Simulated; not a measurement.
# How the lattice of InTe takes up heat

InTe (space group Fm3̄m, No. 225); a = 6.157 Å. The phonons behind the curve were computed with PBEsol from force constants that density-functional perturbation theory gave on 4 × 4 × 4 wavevectors, at the computed lattice constants.

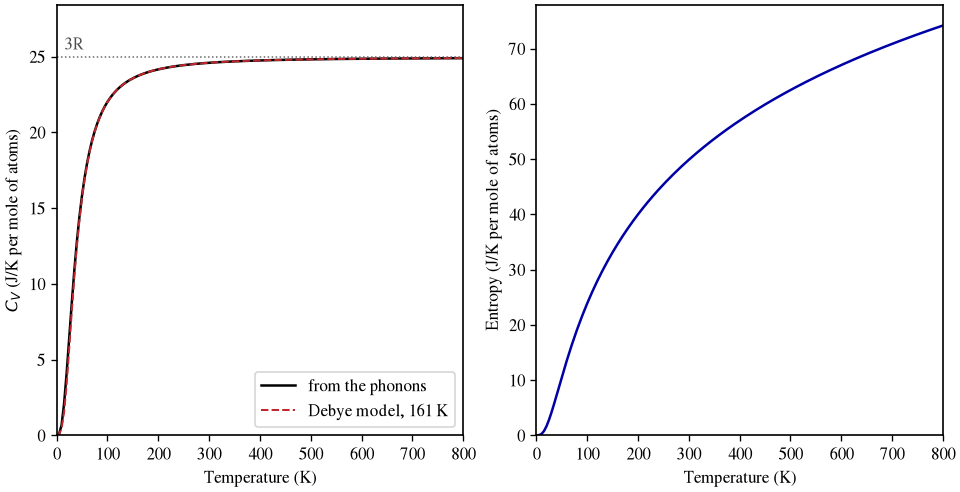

At 300 K the heat capacity is 24.6 J/K per mole of atoms, 99 % of the classical 3R = 24.9. It passes half of the classical value at 39 K. The highest phonon frequency is 125 cm⁻¹, which corresponds to 179 K: far below that temperature the stiffest modes are hardly excited. The dashed line is a Debye model with 161 K, taken from the second moment of the spectrum. It departs most near 20 K, where it is 0.7 J/K lower than the sum over the computed modes. The vibrational entropy at 300 K is 49.8 J/K per mole of atoms. All of this is harmonic, at constant volume.

Cost of the run (DFPT phonons, PBEsol, InTe, 2 atoms, k-mesh 12×12×12, cutoff 420 eV, q-mesh 4×4×4): 4.5 min of wall time on 4 threads of Intel Xeon Platinum 8488C (Sapphire Rapids), shared host.
